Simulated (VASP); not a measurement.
# Vibrational modes of NbP

NbP in the tetragonal space group I4₁md. Drawn are three of the zone-centre modes. The arrows give direction and relative size of each atom's displacement. Modes computed with PBEsol+D3(BJ) in VASP (10 × 10 × 10 k-points), at the computed lattice constants.

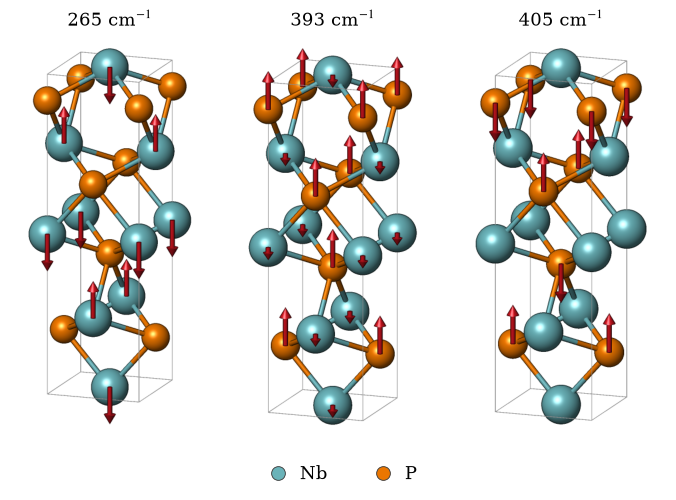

The mode at 265 cm⁻¹: Nb has 100 % of the kinetic energy. The mode at 393 cm⁻¹: P has 75 % of the kinetic energy. The mode at 405 cm⁻¹: P has 100 % of the kinetic energy.

Run time: 5.4 min on 8 MPI ranks of Intel Xeon Platinum 8375C at 2.90GHz (Ice Lake), shared host (VASP, finite displacements, PBEsol+D3(BJ), NbP, 4 atoms, k-mesh 10×10×10, cutoff 450 eV).
